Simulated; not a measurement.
# Zn on the Al site in AlN: how the atoms around it move

Zn on the Al site in AlN, a crystal with space group P6₃mc: charge state +1, in a supercell of 72 atoms. The atoms were relaxed with r²SCAN.

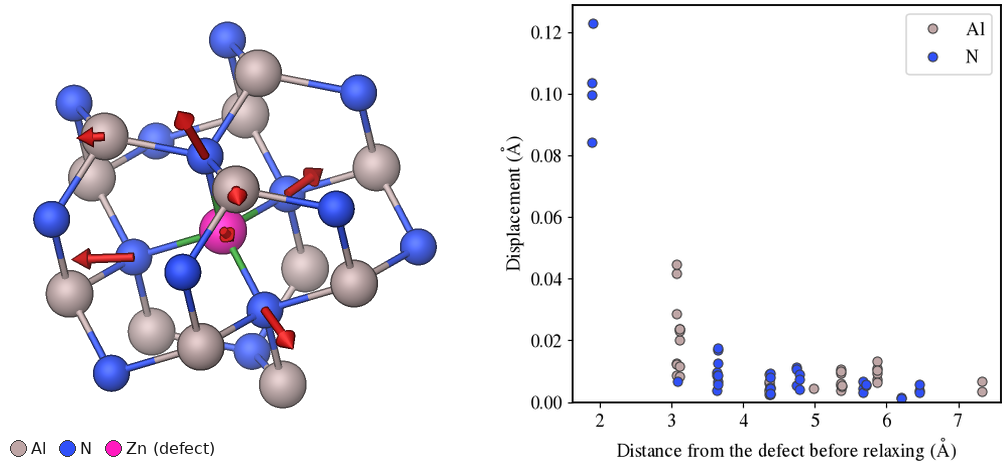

Left: the surroundings of the defect before relaxing, with arrows 12 times as long as the displacements. Right: how far each other atom moves.

The nearest neighbours of the Zn atom are four N. Their distance from it grows from 1.89 to 1.99 Å on average. They don't all do so alike: afterwards they lie between 1.95 and 2.05 Å away. The largest displacement of another atom is 0.12 Å; beyond 4.7 Å, half the shortest distance between a defect and its periodic image, no atom moves by more than 0.02 Å.

Measured cost: 2.9 min on 4 threads of Arm Neoverse V1, shared host (relaxation of atoms, r2SCAN, Al35ZnN36, 72 atoms, charge +1, k-mesh 1×1×1, cutoff 500 eV).
